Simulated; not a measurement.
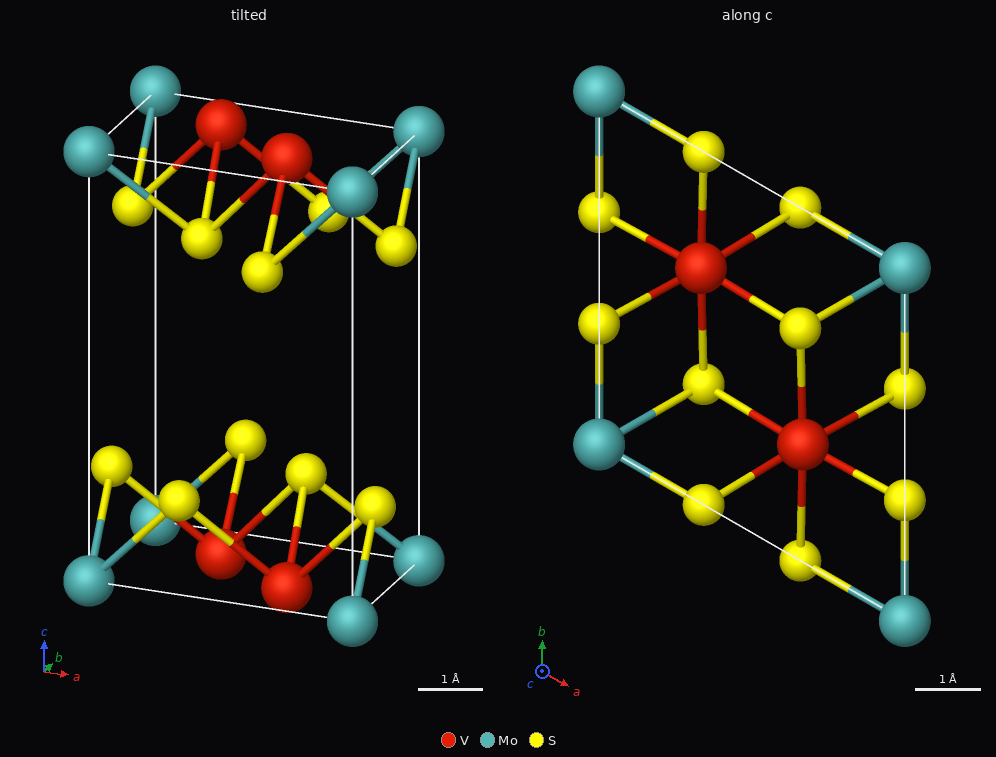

An orthographic ball-and-stick view of the structure, slightly off an axis and along the c axis. Thin lines show the conventional unit cell, with boundary atoms drawn in all their periodic places. Cell: a = 5.51 Å, b = 5.51 Å, c = 6.89 Å, α = 90.00°, β = 90.00°, γ = 120.00°.

The cell started as a structure type filled with these elements by a generator (whether the compound takes this form wasn't checked). Earlier steps of the study, as a rule a relaxation of our own, may have changed the cell and positions, so they can lie some per cent off the listed ones. It was run through an electronic-structure code as a DFT input.

Give a description of the structure.

Answer. The compound is V2MoS6. The symmetry is that of P-31m (No. 162), on a primitive hexagonal lattice. Atoms per cell: 9 (2 V, 1 Mo, 6 S). The coordination shell of V holds six S in a distorted octahedral arrangement at about 2.4 Å. Mo bonds to six S in a distorted octahedral arrangement at about 2.4 Å. Each S is bonded to two V and one Mo in a trigonal pyramidal arrangement (about 2.4 Å to V, 2.4 Å to Mo). Not all metal-metal contacts are counted. The bonds build V2MoS6 layers parallel to (001).

Theory: DFT PBE, scalar-relativistic, plane waves, PAW. Numerical settings: an energy cutoff of 420 eV, Brillouin-zone sampling on a 12×12×6 mesh, Gaussian smearing of 0.1 eV, no spin polarisation.

What is the band gap, if any?

Answer. A metal: bands cross the Fermi level.

List the Bader charges.

Answer. V +1.43 e; Mo +1.33 e; S -0.70 e.

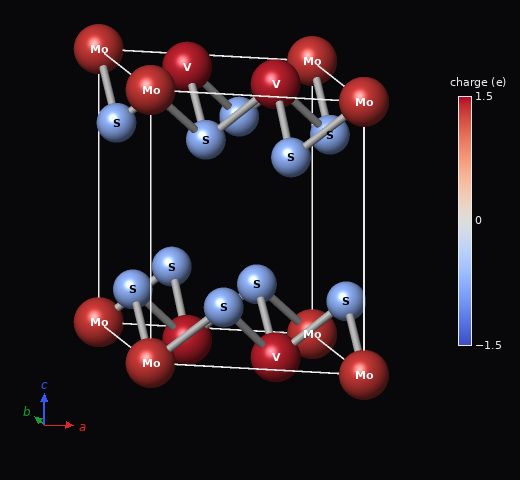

The atoms coloured by those charges. The run's cell of 9 atoms is drawn.

Is this the optimised geometry for these settings?

Answer. Yes. All forces vanish to within 0.01 eV/Å. The pressure is 0.0 GPa, close to zero.

Run time: the PBE single point behind this (9 atoms in its input) needed 8 min of wall time on one thread of Intel Xeon at 2.5 GHz (Skylake/Cascade Lake), with a peak memory of 1.5 GiB. Launch command: `dft run input.yaml --threads 1 --pin off --max-ram 2560MiB --backend cpu --events-out ev --progress --plain --runs-dir out`. The host was shared, so the time is rough. The program was a development build.
